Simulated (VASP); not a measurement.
# The band structure of FePSe₃ by spin

FePSe₃, trigonal, space group R3̄ (No. 148), with a = 6.267 Å and c = 20.468 Å. Computed with r²SCAN in VASP (4 × 4 × 4 k-points). The cell of 10 atoms carries a moment of 8.00 μB. Zero is the Fermi level, the same for both spins.

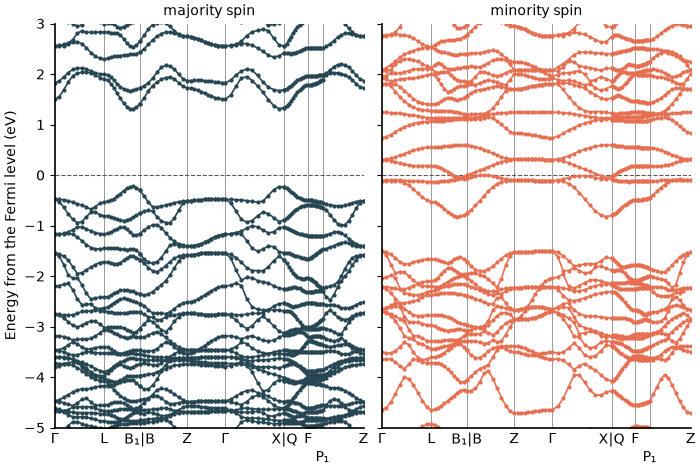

The majority spin has a gap of 1.54 eV at the Fermi level on these lines, from −0.23 to 1.31 eV. One minority band crosses the Fermi level. So on these lines only one spin has states at the Fermi level, the mark of a half-metal. The bands are those of this one magnetic state; whether another order of the moments lies lower isn't tested here. The run leaves out spin–orbit coupling, which splits some of these bands by up to a few tenths of an eV.

The run (VASP, SCF and bands, r2SCAN, spin-polarised, FePSe3, 10 atoms, k-mesh 4×4×4, cutoff 400 eV) took 13 min on 8 MPI ranks of Intel Xeon 6975P-C (Granite Rapids), shared host.
